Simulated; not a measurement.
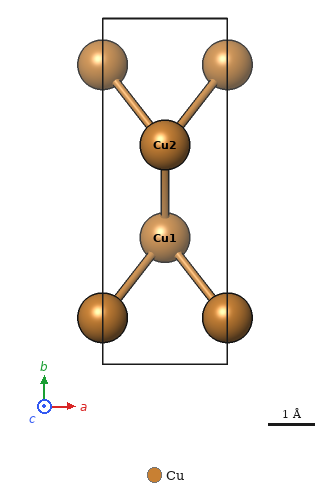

**Figure 1.** The input geometry of run A (ball-and-stick view of the cell 2 times as large as that of the calculation, set on its symmetry axes, along the c axis; atoms are numbered from 1 in the order of the input). An atom can appear more than once, as a periodic image.

# Cu: one change and its effect

System: Cu (2 atoms in the cell).
Method of run A: DFT PBE, scalar-relativistic, plane waves, PAW, PAW set soft_1, no spin polarisation.

The structure derives from a Materials Project entry. Text and figures count atoms from 1; the logs count them from 0 in places.

## The input, run A
```yaml
crystal:
  lattice:
    - [1.3748918369, -3.8091872976, 0.0]
    - [1.3748918369, 3.8091872976, 0.0]
    - [0.0, 0.0, 2.5142119659]
  atoms:
    - { symbol: Cu, position: [0.1340351705, 0.8659648295, 0.25] }
    - { symbol: Cu, position: [0.8659648295, 0.1340351705, 0.75] }
basis:
  ecutwfc: 520.0
kpoints:
  mp_grid: { grid: [18, 18, 18] }
hamiltonian:
  xc: pbe
  pseudopotentials: { kind: paw, paw: { folder: soft_1 } }
scf:
  occupations: { method: gaussian, width: 0.15 }
output:
  forces: true
  stress: true
  eigenvalues: true
```

Command:
```bash
dft run input.yaml --threads 2 --pin off --max-ram 4096MiB --backend cpu --events-out ev --progress --plain --runs-dir out
```

Hardware: 2 threads of Arm Neoverse V1, 24 GiB of memory available, shared host.

## Output, shortened to warnings, some set-up lines, iterations and results (run A)
```
Basis set: ecut = 520 eV, 699 PW (Γ), exchange–correlation on 64×64×40 points (8 copies of the dense FFT grid, shifted against one another)
Symmetry: 8 space group operations
k-points: 910 of 5832
Initial density: superposition of atomic densities (chi_scale 0.1, normalization cell)
[...]
SCF iter   1: F=—  HF=-13251.583392 eV  |F-HF|=—  |Δ(HF+E_count)|=         —  Δρ=2.47e-1  dr2=9.69e0  ethr=3.10e-3  ⟨swp⟩=4.0  Hψ=73371  notcnv=0
SCF iter   2: F=—  HF=-13250.350640 eV  |F-HF|=—  |Δ(HF+E_count)|=    1.23e0  Δρ=1.15e-1  dr2=2.36e0  ethr=3.10e-3  ⟨swp⟩=2.0  Hψ=40327  notcnv=0  defer=80
SCF iter   3: F=—  HF=-13249.983888 eV  |F-HF|=—  |Δ(HF+E_count)|=   3.67e-1  Δρ=4.18e-2  dr2=3.08e-1  ethr=3.10e-3  ⟨swp⟩=2.0  Hψ=29514  notcnv=0  defer=80
SCF iter   4: F=—  HF=-13249.925494 eV  |F-HF|=—  |Δ(HF+E_count)|=   5.84e-2  Δρ=3.51e-3  dr2=2.64e-3  ethr=8.12e-4  ⟨swp⟩=2.0  Hψ=31833  notcnv=0  defer=88
SCF iter   5: F=—  HF=-13249.927257 eV  |F-HF|=—  |Δ(HF+E_count)|=   1.76e-3  Δρ=1.56e-3  dr2=7.92e-4  ethr=6.95e-6  ⟨swp⟩=2.0  Hψ=35992  notcnv=0  defer=88
SCF iter   6: F=—  HF=-13249.927035 eV  |F-HF|=—  |Δ(HF+E_count)|=   2.22e-4  Δρ=6.88e-4  dr2=7.88e-5  ethr=2.09e-6  ⟨swp⟩=2.0  Hψ=28329  notcnv=0  defer=88
SCF iter   7: F=—  HF=-13249.927010 eV  |F-HF|=—  |Δ(HF+E_count)|=   2.47e-5  Δρ=5.88e-5  dr2=4.46e-7  ethr=2.07e-7  ⟨swp⟩=2.1  Hψ=27752  notcnv=0  defer=88
SCF iter   8: F=-13249.927010 eV  HF=-13249.927010 eV  |F-HF|=1.73e-8  |Δ(HF+E_count)|=   2.49e-7  Δρ=1.71e-5  dr2=4.28e-8  ethr=2.63e-10  ⟨swp⟩=5.4  Hψ=92676  notcnv=0
SCF 1 converged in 8 iterations: F = -13249.927010 eV  dr2 = 4.28e-8
SCF converged after 8 iterations
Free energy (F): -13249.927010 eV
Harris-Foulkes:  -13249.927010 eV  (|F-HF|=1.73e-8)
Internal energy: -13249.920368 eV  (E = F + TS)
E sigma→0 (E₀):  -13249.923689 eV
Entropy (-TS):   -0.006643 eV (-3.321 meV/atom)
Fermi energy:    14.217046 eV
--- Per-component energies (eV) ---
  E_band       = -810.613412
  E_kinetic    = 522.102191
  E_local      = -9578.325709  (includes V_loc(G=0)·N_el)
  E_nonlocal   = 1785.718159
  E_hartree    = 4064.129929
  E_xc         = -136.681654
  E_vxc        = -176.403590  (∫ρ·V_xc dr)
  E_paw        = -3634.758297  (= ΣΔE_a)
  E_vpaw       = -1491.991327  (= ΣTr[D̂ρ^β])
  E_aug_tail   = 0.000721  (compensation charges beyond the density's cutoff)
  E_ewald      = -6272.105709
  E_smearing   = -0.006643  (= −TS)
  E_closure    = -0.000000  (closes the sum)
  Σ components = -13249.927010   (vs F -13249.927010, Δ=0.00e0)
--- Forces (eV/Å), atoms counted from 1 ---
  atom   1  Cu    -0.00000000    -0.58419420    -0.00000000
  atom   2  Cu     0.00000000     0.58419420     0.00000000
  max |Σ_I F_I| component: 0.00e0 eV/Å
--- Stress (GPa, compression-positive) ---
      -13.179134      -0.000000       0.000000
       -0.000000       6.080549       0.000000
        0.000000       0.000000       2.651006
  P = ⅓ Tr σ = -1.4825 GPa (-14.825 kbar)
```

Run B used a changed input.

## The two runs side by side

```csv
quantity,run A,run B
outcome,converged,converged
free energy per atom (eV),−6624.9635,−6624.9639
"energy per atom, smearing taken to zero (eV)",−6624.9618,−6624.9623
gap on the mesh (eV),0.00,0.00
pressure (GPa),−1.48,−1.49
largest force (eV/Å),0.584,0.584
SCF iterations,8,8
irreducible k-points,910,910
plane waves at Γ,699,1357
wall time (shared host),20 s,34 s
```

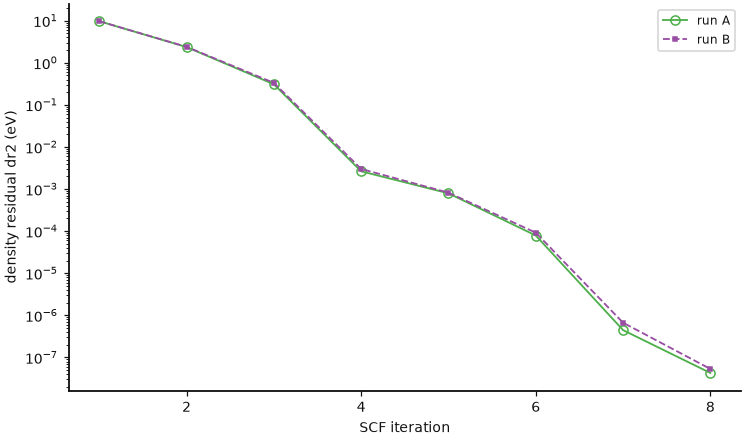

**Figure 2.** Convergence of the two runs: density residual dr2 against the SCF iteration. Run A takes 8 iterations in all, and run B takes 8.

What was changed in the input?

The change (lines with − go, lines with + come):
```diff
-  ecutwfc: 520.0
+  ecutwfc: "58.8 Ry"
```

The free energy of run B is 0.42 meV per atom lower, which measures how much it depends on this numerical setting. More plane waves can only lower the energy of a fixed Hamiltonian, so the higher cutoff gives the lower value. The number of SCF iterations is the same. The plane waves at Γ go from 699 to 1357. On the same kind of shared host run B took about 1.7 times as long.

## Output, shortened to warnings, some set-up lines, iterations and results (run B)
```
Basis set: ecut = 800.0147556320471 eV, 1357 PW (Γ), exchange–correlation on 80×80×48 points (8 copies of the dense FFT grid, shifted against one another)
Symmetry: 8 space group operations
k-points: 910 of 5832
Initial density: superposition of atomic densities (chi_scale 0.1, normalization cell)
[...]
SCF iter   1: F=—  HF=-13251.584623 eV  |F-HF|=—  |Δ(HF+E_count)|=         —  Δρ=2.47e-1  dr2=9.70e0  ethr=3.10e-3  ⟨swp⟩=4.7  Hψ=74922  notcnv=0
SCF iter   2: F=—  HF=-13250.354587 eV  |F-HF|=—  |Δ(HF+E_count)|=    1.23e0  Δρ=1.16e-1  dr2=2.39e0  ethr=3.10e-3  ⟨swp⟩=2.0  Hψ=40374  notcnv=0  defer=80
SCF iter   3: F=—  HF=-13249.988923 eV  |F-HF|=—  |Δ(HF+E_count)|=   3.66e-1  Δρ=4.33e-2  dr2=3.33e-1  ethr=3.10e-3  ⟨swp⟩=2.0  Hψ=29429  notcnv=0  defer=80
SCF iter   4: F=—  HF=-13249.925798 eV  |F-HF|=—  |Δ(HF+E_count)|=   6.31e-2  Δρ=3.81e-3  dr2=3.00e-3  ethr=8.77e-4  ⟨swp⟩=2.0  Hψ=32163  notcnv=0  defer=87
SCF iter   5: F=—  HF=-13249.928070 eV  |F-HF|=—  |Δ(HF+E_count)|=   2.27e-3  Δρ=1.68e-3  dr2=8.20e-4  ethr=7.90e-6  ⟨swp⟩=2.0  Hψ=36186  notcnv=0  defer=87
SCF iter   6: F=—  HF=-13249.927849 eV  |F-HF|=—  |Δ(HF+E_count)|=   2.20e-4  Δρ=7.36e-4  dr2=9.19e-5  ethr=2.16e-6  ⟨swp⟩=2.0  Hψ=28142  notcnv=0  defer=87
SCF iter   7: F=—  HF=-13249.927840 eV  |F-HF|=—  |Δ(HF+E_count)|=   8.96e-6  Δρ=7.02e-5  dr2=6.69e-7  ethr=2.42e-7  ⟨swp⟩=2.1  Hψ=27777  notcnv=0  defer=87
SCF iter   8: F=-13249.927841 eV  HF=-13249.927841 eV  |F-HF|=1.69e-8  |Δ(HF+E_count)|=   2.36e-7  Δρ=1.93e-5  dr2=5.33e-8  ethr=2.63e-10  ⟨swp⟩=5.6  Hψ=93170  notcnv=0
SCF 1 converged in 8 iterations: F = -13249.927841 eV  dr2 = 5.33e-8
SCF converged after 8 iterations
Free energy (F): -13249.927841 eV
Harris-Foulkes:  -13249.927841 eV  (|F-HF|=1.69e-8)
Internal energy: -13249.921198 eV  (E = F + TS)
E sigma→0 (E₀):  -13249.924519 eV
Entropy (-TS):   -0.006643 eV (-3.321 meV/atom)
Fermi energy:    14.217000 eV
--- Per-component energies (eV) ---
  E_band       = -810.613513
  E_kinetic    = 522.100054
  E_local      = -9578.334543  (includes V_loc(G=0)·N_el)
  E_nonlocal   = 1785.725940
  E_hartree    = 4064.139760
  E_xc         = -136.681908
  E_vxc        = -176.403604  (∫ρ·V_xc dr)
  E_paw        = -3634.765164  (= ΣΔE_a)
  E_vpaw       = -1492.010564  (= ΣTr[D̂ρ^β])
  E_aug_tail   = 0.000373  (compensation charges beyond the density's cutoff)
  E_ewald      = -6272.105709
  E_smearing   = -0.006643  (= −TS)
  E_closure    = 0.000000  (closes the sum)
  Σ components = -13249.927841   (vs F -13249.927841, Δ=0.00e0)
--- Forces (eV/Å), atoms counted from 1 ---
  atom   1  Cu    -0.00000000    -0.58433332    -0.00000000
  atom   2  Cu     0.00000000     0.58433332     0.00000000
  max |Σ_I F_I| component: 0.00e0 eV/Å
--- Stress (GPa, compression-positive) ---
      -13.184616      -0.000000       0.000000
       -0.000000       6.071929       0.000000
        0.000000       0.000000       2.641757
  P = ⅓ Tr σ = -1.4903 GPa (-14.903 kbar)
```
